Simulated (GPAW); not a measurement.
# Electron bands of GaP

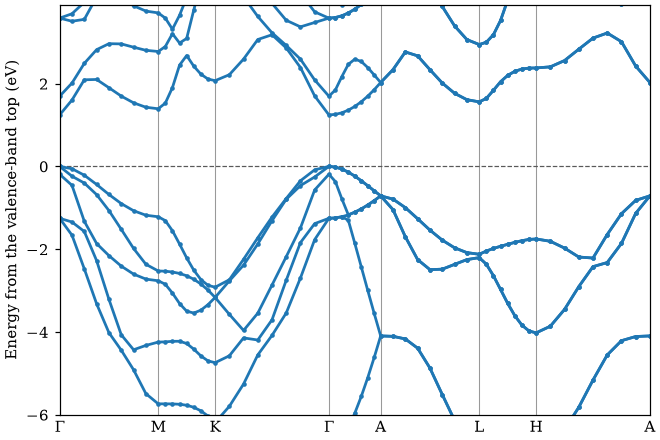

GaP in the hexagonal space group P6₃mc, with a = 3.842 Å and c = 6.333 Å. These bands were computed with LDA in GPAW (a plane-wave cutoff of 450 eV). Dots are the computed points. Zero is the top of the valence band.

Both band edges lie at Γ on this path. The smallest gap on the path, 1.24 eV, is a vertical one to within 0.01 eV. LDA as a rule gives too small a gap, so the measured one is probably larger.

| point | highest filled (eV) | lowest empty (eV) | difference (eV) |
| --- | --- | --- | --- |
| Γ | 0.00 | 1.24 | 1.24 |
| M | −1.22 | 1.39 | 2.61 |
| K | −2.92 | 2.07 | 4.99 |
| A | −0.71 | 2.03 | 2.74 |
| L | −2.12 | 1.56 | 3.68 |
| H | −1.75 | 2.38 | 4.13 |

Measured cost of this study's runs, whether or not they are used above (GPAW, LDA, GaP, 4 atoms, cutoff 450 eV), all on 4 MPI ranks of Arm Neoverse V2, shared host:

| run | k-mesh | wall time |
| --- | --- | --- |
| SCF | 6×6×4 | 3.9 s |
| bands | – | 6.7 s |

Each time is that of one step. Some steps read the files of earlier runs, which need not all be listed here.
